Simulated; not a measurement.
# Atoms in NbTe₂

NbTe₂, monoclinic, space group C2/m (No. 12), a = 14.509 Å, b = 3.604 Å, c = 9.276 Å and β = 110.0°. The picture shows the structure after relaxing cell and atoms with PBEsol.

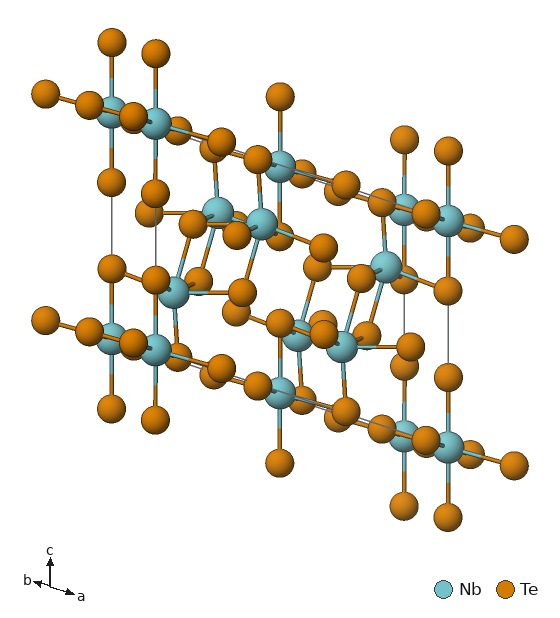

Atoms beyond the cell are drawn where they complete the neighbours of those inside.

**How many Te atoms surround each Nb, and how far away?** Six Te, 2.67–2.89 Å away.

**And seen from Te: to which atoms is it bound?** To three Nb.

**Which formula do these two numbers give?** Each Nb has 6 bonds to Te and each Te has 3 to Nb, so there are 6/3 = 2 Te for each Nb: NbTe₂.

Run time: 6.6 min on 8 threads of Arm Neoverse V2, shared host (cell relaxation, PBEsol, NbTe2, 9 atoms, k-mesh 8×8×4, cutoff 1120 eV).
